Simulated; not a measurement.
# Phonon dispersion of ZnSe

Stilleite (ZnSe, space group F4̄3m, No. 216); a = 5.568 Å. The phonons were computed with LDA from force constants that density-functional perturbation theory gave on 4 × 4 × 4 wavevectors (a plane-wave cutoff of 420 eV and 12 × 12 × 12 k-points), at the computed lattice constants. The density of states is smoothed a little.

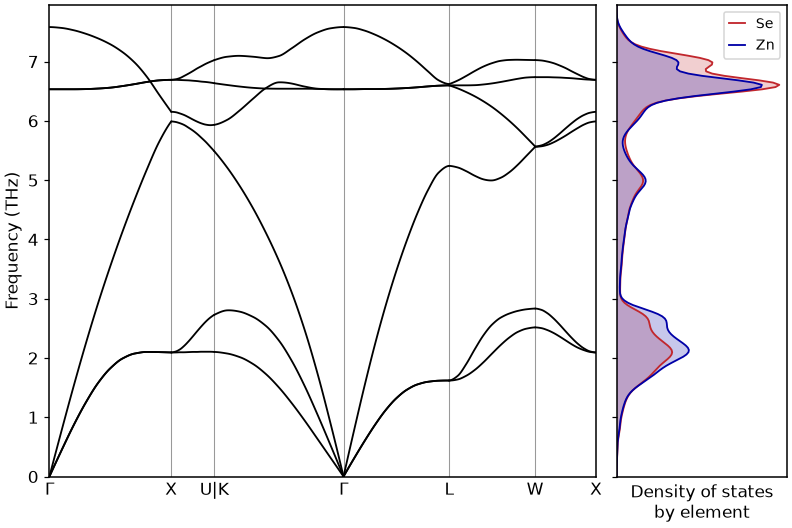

With two atoms in the primitive cell there are six branches, three of them acoustic. The top of the dispersion is 7.58 THz, reached at Γ. Half of the modes lie below 5.76 THz, and the density of states is highest near 6.60 THz. Along Γ–X, for example, the two lowest branches coincide: they are the transverse acoustic pair, which reaches 2.09 THz at X. The slopes of the acoustic branches next to Γ give speeds of sound towards X of 2.5 km/s for the two transverse waves and 4.3 km/s for the longitudinal one. The LO–TO splitting is included. It puts the highest mode at Γ, approached from X, at 7.58 THz; without it all modes there would lie at 6.53 THz or below.

Run time: 5.7 min on 4 threads of Arm Neoverse V1, shared host (DFPT phonons, LDA, ZnSe, 2 atoms, k-mesh 12×12×12, cutoff 420 eV, q-mesh 4×4×4).
